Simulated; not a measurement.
**AlN: geometry relaxation**

AlN (4 atoms in the cell), computed with DFT, PBE, plane-wave PAW, default files, scalar-relativistic, frozen cores, no spin polarisation.

Its volume is 0.96 times that of the source entry. It belongs to a series of runs on one base structure; here: volume scaled by 0.96, ions relaxed.

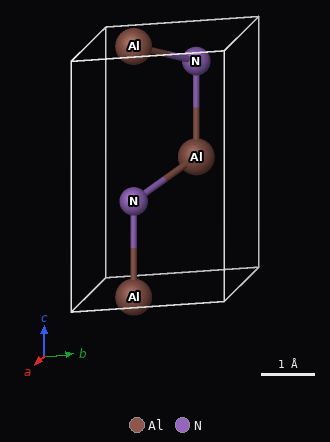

*The input geometry (ball-and-stick view of the cell of the calculation, seen slightly off an axis).*

Near neighbours in the crystal (not all of them lie inside the picture): Al has 4 N at 1.86 to 1.88 Å; N has 4 Al at 1.86 to 1.88 Å.

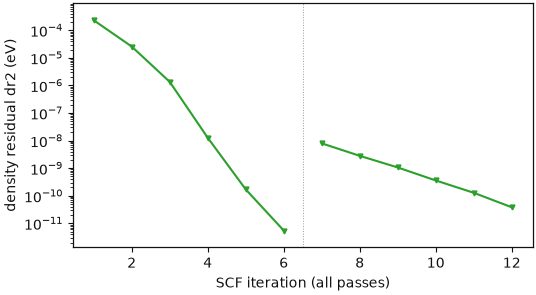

*Convergence of the self-consistent field: density residual dr2 against the SCF iteration. The dotted lines part the SCF passes of the relaxation: geometry steps, rejected trials and re-solves on a re-selected basis.*

The passes take 6 and 6 iterations.

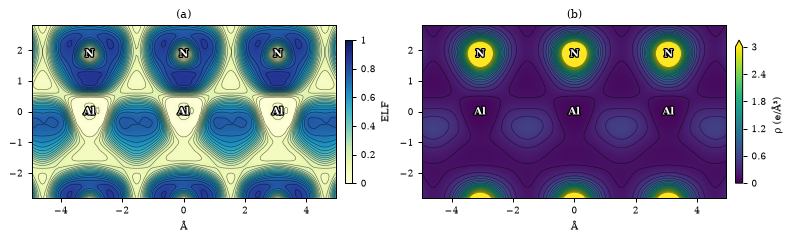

*(a) ELF; (b) valence charge density (pseudo) on the (100) plane of the conventional cell.*

The plane passes through Al and N nuclei. Al–N (1.88 Å): ρ at the midpoint is about 0.7 e/Å³; the ELF peaks at about 0.90 between the atoms, which marks a shared but strongly polarised pair. Away from the nuclei the density in this plane falls to 0.08 e/Å³ at its lowest. The fields are those of the smooth PAW valence density.

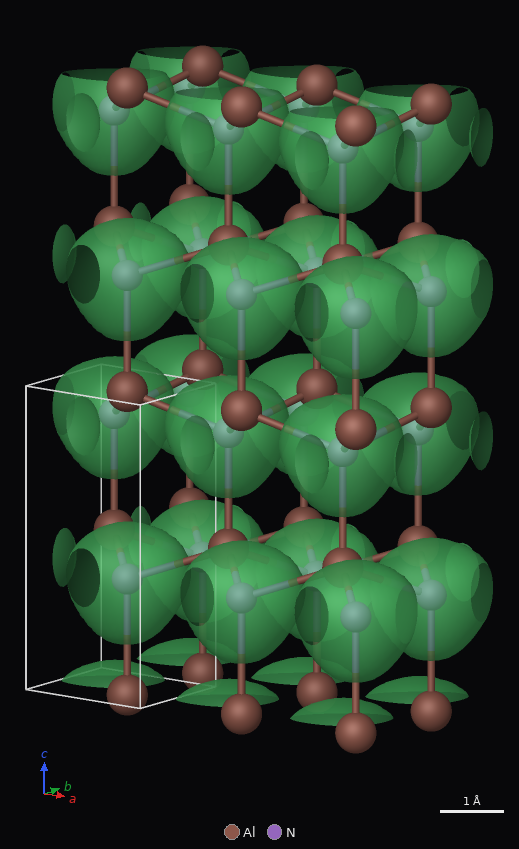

*Isosurface of the valence electron density at 0.5 e/Å³ (green), seen slightly off an axis. Sticks mark near contacts. The outline is the cell set on symmetry axes.*

At this value the density breaks into separate islands; it holds about 60 % of the electrons treated as valence. On the grid the lowest density along these lines, outside the cores, is 0.59 e/Å³ (Al–N, 1.86 Å).

These pictures come from the run below.

**The input**
```yaml
crystal:
  lattice:
    - [3.0679678205, 0.0, 0.0]
    - [-1.5339839102, 2.6569380705, 0.0]
    - [0.0, 0.0, 4.9126944521]
  atoms:
    - { symbol: Al, position: [0.6666666667, 0.3333333333, 0.0] }
    - { symbol: Al, position: [0.3333333333, 0.6666666667, 0.5] }
    - { symbol: "N", position: [0.6666666667, 0.3333333333, 0.382] }
    - { symbol: "N", position: [0.3333333333, 0.6666666667, 0.882] }
kpoints:
  mp_grid: { grid: [11, 11, 6] }
scf:
  occupations: { method: fermi_dirac, width: 0.02 }
hamiltonian:
  xc: pbe
  pseudopotentials: { kind: paw, frozen_core: stored }
output:
  forces: true
  stress: true
  populations: true
  efg: { quadrupole_moments_barn: { Al: 0.1466, "N": 0.02044 } }
  write_density: true
  write_potential: true
  elf: true
  volumetric_format: npy
relax:
  f_tol: 0.02
  max_steps: 60
```

Command:
```bash
dft run input.yaml --threads 1 --pin off --max-ram 3072MiB --backend cpu --events-out ev --progress --plain --runs-dir out
```

**Output**
```
Warning: output.stress: scf.convergence.dr2_threshold = 1e-7 eV (the SCF's general default) is looser than the 4e-10 eV advised for a printed stress (1e-10 eV for each atom of the cell: 4). What an SCF threshold leaves in a stress goes as its square root, and in the free energy as the threshold itself, and one threshold admits the most on a small cell: of the crystals measured, under no hybrid functional and no lock of the moments, on runs that ended without the residual-converged pass, on stresses that held no estimate of that error, the worst erred by over 100 MPa in a component at 1e-7 eV an atom and by under 5 at 1e-10. Every solve of this run answers to scf.convergence.dr2_threshold, and the tensor of one is reported: a single SCF on the reported geometry and on this run's grids (its basis.xc_grid and basis.ecutrho_ratio typed), with scf.convergence.dr2_threshold at 4e-10 eV or tighter, prints it and tightens no other solve. Else set scf.convergence.dr2_threshold to 4e-10 eV or tighter. The threshold is an SCF's pass mark: one that does not reach it within its budget of iterations ends unconverged, or closes short of it on a stop that the run arms, and scf.convergence.dr2_threshold's page says what that costs each kind of run
Engine: dft, x86_64-unknown-linux-gnu
Pseudopotentials: kind: paw
Pseudopotential: Al, paw, valence charge 3, recommended cutoff 420 eV (normal), Al.paw
Pseudopotential: N, paw, valence charge 5, recommended cutoff 420 eV (normal), N.paw
Functional definition: PBE
  parameter kappa = 0.804
  parameter beta = 0.06672455060314922
  exchange = pbe_x(kappa = kappa, mu = beta*pi^2/3)
  correlation = pbe_c(beta = beta)
Crystal: 4 atoms, lattice volume = 40.045 Å³
Basis set: ecut = 420 eV, 773 PW (Γ), exchange–correlation on 48×48×72 points (8 copies of the dense FFT grid, shifted against one another)
Bands: 12, of which v1, the nominal top of the filled ones, is band 8 counted from 1 (7 counted from 0)
Symmetry: 12 space group operations
Space group: P63mc (ITA 186), of the structure as read, at distance tolerance 3.4e-5 Å
k-points: 64 of 726 (time reversal used)
Non-local potential: Al, projectors of the file, l = 0: 2, l = 1: 2, l = 2: 1
Non-local potential: N, projectors of the file, l = 0: 2, l = 1: 2, l = 2: 1
PAW form: soft (Blöchl's): semilocal exchange-correlation on the pseudo side does not see the compensation charge
PAW one-centre angular grid: Al, 110 points (default); XC on 64 Gauss nodes
PAW one-centre angular grid: N, 110 points (default); XC on 64 Gauss nodes
Initial density: superposition of atomic densities (neutral atoms: chi_scale 0, normalization atom), corrected by the library's trained network
Initial wavefunctions: pseudopotential atomic-orbital guess
Functional: x = pbe(κ = 0.804, μ = 0.2195149727645171), c = pbe(β = 0.06672455060314922)
SCF iter   1: F=—  HF=-1848.407086 eV  |F-HF|=—  |Δ(HF+E_count)|=         —  Δρ=9.53e-4  dr2=2.31e-4  ethr=1.77e-3  ⟨swp⟩=6.3  Hψ=5264  notcnv=0
preconditioner: auto → none  [insulator: Δε(μ)=4.561 eV  Ē_g=13.463 eV  σ=0.020 eV  W_gap=1.00  n_scr=2 (ndim 8)  ℏωp=23.5 eV  f_vac=0.000  D(μ)=0.00/eV (n_scr^D=0)  ε∞_Penn≈4.0]
SCF iter   2: F=—  HF=-1848.407192 eV  |F-HF|=—  |Δ(HF+E_count)|=   1.06e-4  Δρ=4.27e-4  dr2=2.57e-5  ethr=1.44e-6  ⟨swp⟩=2.2  Hψ=1820  notcnv=0
iter 3 did not close the SCF: its close was put off for the readings that it lacked (scf_convergence_deferred on its scf_iter line)
SCF iter   3: F=-1848.407270 eV  HF=-1848.407266 eV  |F-HF|=4.03e-6  |Δ(HF+E_count)|=   7.42e-5  Δρ=9.88e-5  dr2=1.35e-6  ethr=1.61e-7  ⟨swp⟩=2.9  Hψ=1420  notcnv=0
iter 4 did not close the SCF: its close was put off for the readings that it lacked (scf_convergence_deferred on its scf_iter line)
SCF iter   4: F=-1848.407271 eV  HF=-1848.407270 eV  |F-HF|=1.91e-8  |Δ(HF+E_count)|=   4.32e-6  Δρ=8.72e-6  dr2=1.27e-8  ethr=8.44e-9  ⟨swp⟩=2.1  Hψ=1226  notcnv=0
iter 5 did not close the SCF: its close was put off for the readings that it lacked (scf_convergence_deferred on its scf_iter line)
SCF iter   5: F=-1848.407271 eV  HF=-1848.407271 eV  |F-HF|=7.78e-11  |Δ(HF+E_count)|=   2.17e-8  Δρ=9.13e-7  dr2=1.70e-10  ethr=7.95e-11  ⟨swp⟩=2.2  Hψ=1270  notcnv=0
SCF iter   6: F=-1848.407271 eV  HF=-1848.407271 eV  |F-HF|=7.28e-12  |Δ(HF+E_count)|=  1.11e-10  Δρ=1.79e-7  dr2=5.49e-12  ethr=1.06e-12  ⟨swp⟩=4.0  Hψ=3332  notcnv=0
SCF 1 converged in 6 iterations: F = -1848.407271 eV  dr2 = 5.49e-12
  greatest PAW one-centre occupation: 0.791 electrons in one spin orbital (limit 2), on the N atom at site 3 (counted from 0), in its partial waves of l = 0
relax step   1: F+E_penalty+E_count = -1848.40727051 eV  Δ(F+E_penalty+E_count) = +0.000e0 eV  max|allowed force component| = 8.231e-3 eV/Å  Δτ_max = 0.0000 Å  (6 SCF iters, dr2 threshold 1.00e-5 eV, accepted)
Initial density: handed on by an earlier stage of this run
Initial wavefunctions: those handed on with the density
iter 1 solved again at ethr=4.01e-11 eV; its pass at ethr=3.10e-3 eV (dr2=6.42e-9 eV) is discarded
SCF iter   1: F=—  HF=-1848.407431 eV  |F-HF|=—  |Δ(HF+E_count)|=         —  Δρ=7.29e-6  dr2=7.94e-9  ethr=4.01e-11  ⟨swp⟩=2.4  Hψ=3579  notcnv=0
preconditioner: auto → none  [insulator: Δε(μ)=4.566 eV  Ē_g=13.466 eV  σ=0.020 eV  W_gap=1.00  n_scr=2 (ndim 8)  ℏωp=23.5 eV  f_vac=0.000  D(μ)=0.00/eV (n_scr^D=0)  ε∞_Penn≈4.0]
SCF iter   2: F=—  HF=-1848.407271 eV  |F-HF|=—  |Δ(HF+E_count)|=   1.61e-4  Δρ=3.86e-6  dr2=2.80e-9  ethr=4.01e-11  ⟨swp⟩=4.5  Hψ=4191  notcnv=0
iter 3 did not close the SCF: its close was put off for the readings that it lacked (scf_convergence_deferred on its scf_iter line)
SCF iter   3: F=-1848.407271 eV  HF=-1848.407271 eV  |F-HF|=1.49e-10  |Δ(HF+E_count)|=  8.19e-11  Δρ=2.51e-6  dr2=1.06e-9  ethr=1.75e-11  ⟨swp⟩=1.0  Hψ=768  notcnv=0
iter 4 did not close the SCF: its close was put off for the readings that it lacked (scf_convergence_deferred on its scf_iter line)
SCF iter   4: F=-1848.407271 eV  HF=-1848.407271 eV  |F-HF|=1.01e-10  |Δ(HF+E_count)|=  1.36e-10  Δρ=1.52e-6  dr2=3.58e-10  ethr=6.64e-12  ⟨swp⟩=1.0  Hψ=768  notcnv=0
iter 5 did not close the SCF: its close was put off for the readings that it lacked (scf_convergence_deferred on its scf_iter line)
SCF iter   5: F=-1848.407271 eV  HF=-1848.407271 eV  |F-HF|=3.91e-11  |Δ(HF+E_count)|=  8.50e-11  Δρ=9.21e-7  dr2=1.28e-10  ethr=2.24e-12  ⟨swp⟩=1.0  Hψ=768  notcnv=0
SCF iter   6: F=-1848.407271 eV  HF=-1848.407271 eV  |F-HF|=1.18e-11  |Δ(HF+E_count)|=  3.68e-11  Δρ=5.03e-7  dr2=3.81e-11  ethr=1.00e-12  ⟨swp⟩=3.9  Hψ=3043  notcnv=0
SCF 2 converged in 6 iterations: F = -1848.407271 eV  dr2 = 3.81e-11
relax step   2: F+E_penalty+E_count = -1848.40727051 eV  Δ(F+E_penalty+E_count) = +2.501e-12 eV  max|allowed force component| = 8.232e-3 eV/Å  Δτ_max = 0.0000 Å  (6 SCF iters, accepted)
NSCF: frozen V_eff on 64 k-points
the band table was solved once a step of the walk had ended and its energy, with any forces and stress, was formed, with the checks that follow a solve (4724 applications of the Hamiltonian). They found nothing against the state; the energy, forces and stress were not computed again (output.eigenvalues in the input reference)
SCF converged after 6 iterations
Free energy (F): -1848.407271 eV
Harris-Foulkes:  -1848.407271 eV  (|F-HF|=1.18e-11)
Internal energy: -1848.407271 eV  (E = F + TS)
E sigma→0 (E₀):  -1848.407271 eV
Fermi energy:    9.901860 eV
--- Per-component energies (eV) ---
  E_band       = 36.407174
  E_kinetic    = 322.844659
  E_local      = -440.379784  (includes V_loc(G=0)·N_el)
  E_nonlocal   = 111.687344
  E_hartree    = 153.425558
  E_xc         = -204.846628
  E_vxc        = -217.442047  (∫ρ·V_xc dr)
  E_paw        = -1190.934961  (= ΣΔE_a)
  E_vpaw       = -47.154297  (= ΣTr[D̂ρ^β])
  E_aug_tail   = 0.000194  (compensation charges beyond the density's cutoff)
  E_ewald      = -600.203653
  E_smearing   = -0.000000  (= −TS)
  E_closure    = -0.000000  (closes the sum)
  Σ components = -1848.407271   (vs F -1848.407271, Δ=0.00e0)
--- Forces (eV/Å), atoms counted from 1 ---
  atom   1  Al     0.00000000     0.00000000    -0.00824351
  atom   2  Al    -0.00000000    -0.00000000    -0.00824351
  atom   3  N      0.00000000     0.00000000     0.00822102
  atom   4  N     -0.00000000    -0.00000000     0.00822102
  max |Σ_I F_I| component: 4.50e-5 eV/Å
--- Stress (GPa, compression-positive) ---
       13.635284       0.000000       0.000000
        0.000000      13.635284       0.000000
        0.000000       0.000000      12.837448
  P = ⅓ Tr σ = 13.3693 GPa (133.693 kbar)
--- PAW observables at the nuclei: V_zz in 10²¹ V/m², potentials from the cell's mean, atoms counted from 1 ---
  atom   1  Al V_zz =    +0.501337   η = 0.0000   by run symmetry: allowed   C_q = +1.7771 MHz
            electrostatic potential = -1232.171055 V   contact ρ = none
  atom   2  Al V_zz =    +0.501337   η = 0.0000   by run symmetry: allowed   C_q = +1.7771 MHz
            electrostatic potential = -1232.171055 V   contact ρ = none
  atom   3  N  V_zz =    +0.020144   η = 0.0000   by run symmetry: allowed   C_q = +0.0100 MHz
            electrostatic potential = -517.386538 V   contact ρ = none
  atom   4  N  V_zz =    +0.020144   η = 0.0000   by run symmetry: allowed   C_q = +0.0100 MHz
            electrostatic potential = -517.386538 V   contact ρ = none
--- Band table (eV; the first three rows and the last of 64) ---
  k-point 0: bands = ["-7.8225", "-5.5487", "1.4354", "6.7254", "6.7254", "7.3818", "7.3818", "7.6142", "12.1802", "14.6461", "18.5679", "19.0746"]
  k-point 1: bands = ["-7.7110", "-5.7719", "1.8259", "6.7671", "6.7671", "7.0108", "7.3356", "7.3356", "12.6661", "14.7149", "18.3890", "19.0387"]
  k-point 2: bands = ["-7.3875", "-6.2986", "2.8443", "5.6966", "6.8824", "6.8824", "7.2103", "7.2103", "13.6205", "14.7761", "18.1083", "19.0869"]
  k-point 63: bands = ["-5.1492", "-5.1492", "2.5446", "2.5446", "3.8225", "3.8225", "6.7894", "6.7894", "14.8260", "14.8260", "16.0766", "16.0766"]
--- Relaxed structure (2 steps of the walk, 2 accepted, 0 SCFs on fresh bases) ---
  F+E_penalty+E_count = -1848.40727051 eV   max|allowed force component| = 8.232e-3 eV/Å
  atoms:
    - { symbol: Al, position: [0.6666666666666667, 0.3333333333333333, 0.0] }
    - { symbol: Al, position: [0.3333333333333333, 0.6666666666666666, 0.5] }
    - { symbol: N, position: [0.6666666666666667, 0.3333333333333333, 0.38200000000000006] }
    - { symbol: N, position: [0.3333333333333333, 0.6666666666666666, 0.882] }
--- Löwdin populations: 4 sites ---
  site symbol       q [e]
     0     Al      1.8827
     1     Al      1.8827
     2      N      6.0522
     3      N      6.0522
  spilling = 0.008140 (of n_electrons = 16.000000)
```

**File populations.tsv**
```
# site	symbol	l	j	q
# orbitals = lowdin
# n_electrons = 16.000000
# spilling = 0.008140
0	Al	0_3S	-	0.538927
0	Al	1_3P	-	1.343735
1	Al	0_3S	-	0.538927
1	Al	1_3P	-	1.343735
2	N	0_2S	-	1.386555
2	N	1_2P	-	4.665666
3	N	0_2S	-	1.386555
3	N	1_2P	-	4.665666
```

**File rho_z.tsv**
```
# z_ang	rho[e/angstrom^3]
# format = dft-planar-average/11
# lattice	3.067967820	-0.000000000	0.000000000
# lattice	-1.533983910	2.656938071	0.000000000
# lattice	0.000000000	0.000000000	4.912694452
# sites	4
# site	13	1.533983910	0.885646023	0.000000000
# site	13	0.000000000	1.771292047	2.456347226
# site	7	1.533983910	0.885646023	1.876649281
# site	7	0.000000000	1.771292047	4.332996507
0.000000	3.860244e-1
0.136464	2.861421e-1
0.272927	2.153367e-1
0.409391	1.716016e-1
0.545855	1.515334e-1
0.682319	1.504567e-1
0.818782	1.643069e-1
0.955246	1.922765e-1
1.091710	2.381743e-1
1.228174	3.082313e-1
1.364637	4.079654e-1
1.501101	5.299987e-1
1.637565	6.446618e-1
1.774029	7.222819e-1
1.910492	7.513308e-1
2.046956	7.238931e-1
2.183420	6.365903e-1
2.319883	5.110422e-1
2.456347	3.860244e-1
2.592811	2.861421e-1
2.729275	2.153367e-1
2.865738	1.716016e-1
3.002202	1.515334e-1
3.138666	1.504567e-1
3.275130	1.643069e-1
3.411593	1.922765e-1
3.548057	2.381743e-1
3.684521	3.082313e-1
3.820985	4.079654e-1
3.957448	5.299987e-1
4.093912	6.446618e-1
4.230376	7.222819e-1
4.366840	7.513308e-1
4.503303	7.238931e-1
4.639767	6.365903e-1
4.776231	5.110422e-1
```

**File v_z.tsv**
```
# z_ang	v_es[eV]	v_tot[eV]
# format = dft-planar-average/11
# xc	pbe
# density_cutoff_ev	1680
# datasets	Al=:simpson_from_first_knot:soft	N=:simpson_from_first_knot:soft
# lattice	3.067967820	-0.000000000	0.000000000
# lattice	-1.533983910	2.656938071	0.000000000
# lattice	0.000000000	0.000000000	4.912694452
# sites	4
# site	13	1.533983910	0.885646023	0.000000000
# site	13	0.000000000	1.771292047	2.456347226
# site	7	1.533983910	0.885646023	1.876649281
# site	7	0.000000000	1.771292047	4.332996507
0.000000	2.028874e0	-1.044023e1
0.136464	3.155153e0	-8.462821e0
0.272927	3.629233e0	-6.994901e0
0.409391	4.061050e0	-5.504951e0
0.545855	4.881253e0	-3.831579e0
0.682319	6.179081e0	-2.251269e0
0.818782	7.706722e0	-7.798981e-1
0.955246	8.932500e0	1.882542e-1
1.091710	9.488755e0	3.110084e-1
1.228174	8.952465e0	-8.437577e-1
1.364637	7.128685e0	-3.439902e0
1.501101	4.354531e0	-6.931580e0
1.637565	1.199413e0	-1.069233e1
1.774029	-1.494591e0	-1.387973e1
1.910492	-2.946964e0	-1.579868e1
2.046956	-2.873645e0	-1.610085e1
2.183420	-1.577078e0	-1.490158e1
2.319883	2.815681e-1	-1.277218e1
2.456347	2.028874e0	-1.044023e1
2.592811	3.155153e0	-8.462821e0
2.729275	3.629233e0	-6.994901e0
2.865738	4.061050e0	-5.504951e0
3.002202	4.881253e0	-3.831579e0
3.138666	6.179081e0	-2.251269e0
3.275130	7.706722e0	-7.798981e-1
3.411593	8.932500e0	1.882542e-1
3.548057	9.488755e0	3.110084e-1
3.684521	8.952465e0	-8.437577e-1
3.820985	7.128685e0	-3.439902e0
3.957448	4.354531e0	-6.931580e0
4.093912	1.199413e0	-1.069233e1
4.230376	-1.494591e0	-1.387973e1
4.366840	-2.946964e0	-1.579868e1
4.503303	-2.873645e0	-1.610085e1
4.639767	-1.577078e0	-1.490158e1
4.776231	2.815681e-1	-1.277218e1
```

**Trajectory as extended XYZ (Å, eV, eV/Å), 2 frames, from step=1 to step=2**
```
4
Lattice="3.0680 0.0000 0.0000 -1.5340 2.6569 0.0000 0.0000 0.0000 4.9127" Properties=species:S:1:pos:R:3:forces:R:3 step=1 energy=-1848.40727
Al    1.5340    0.8856    0.0000    0.0000   0.0000  -0.0082
Al    0.0000    1.7713    2.4563    0.0000   0.0000  -0.0082
N     1.5340    0.8856    1.8766    0.0000   0.0000   0.0082
N     0.0000    1.7713    4.3330    0.0000   0.0000   0.0082
4
Lattice="3.0680 0.0000 0.0000 -1.5340 2.6569 0.0000 0.0000 0.0000 4.9127" Properties=species:S:1:pos:R:3:forces:R:3 step=2 energy=-1848.40727
Al    1.5340    0.8856    0.0000    0.0000   0.0000  -0.0082
Al    0.0000    1.7713    2.4563    0.0000   0.0000  -0.0082
N     1.5340    0.8856    1.8766    0.0000   0.0000   0.0082
N     0.0000    1.7713    4.3330    0.0000   0.0000   0.0082
```

**Results in brief**

```json
{"quantity": "outcome", "value": "converged"}
{"quantity": "space group (tolerance 0.01 Å)", "value": "P6₃mc (186)"}
{"quantity": "electrons treated", "value": "16"}
{"quantity": "free energy", "value": "−1848.4073 eV"}
{"quantity": "Fermi energy", "value": "9.902 eV"}
{"quantity": "gap on the k-point mesh", "value": "4.57 eV"}
{"quantity": "pressure", "value": "13.37 GPa"}
{"quantity": "final volume", "value": "40.05 Å³"}
{"quantity": "field gradient V_zz (10²¹ V/m²)", "value": "Al 0.50, Al 0.50, N 0.0201, N 0.0201"}
{"quantity": "largest force (length of the vector) at the end, held atoms and coordinates included", "value": "0.008 eV/Å"}
{"quantity": "final cell", "value": "a = 3.068 Å, b = 3.068 Å, c = 4.913 Å, α = 90.00°, β = 90.00°, γ = 120.00°"}
{"quantity": "hardware", "value": "1 thread of Intel Xeon @ 2.50GHz (Skylake/Cascade Lake), 189 GiB of memory available, shared host"}
{"quantity": "wall time", "value": "21 s"}
{"quantity": "peak memory", "value": "0.37 GiB"}
```

**Remarks**

The program warns: the SCF threshold is looser than advised for the printed stress. The cell is under a pressure of 13.4 GPa at this level, so it is not at its equilibrium volume.
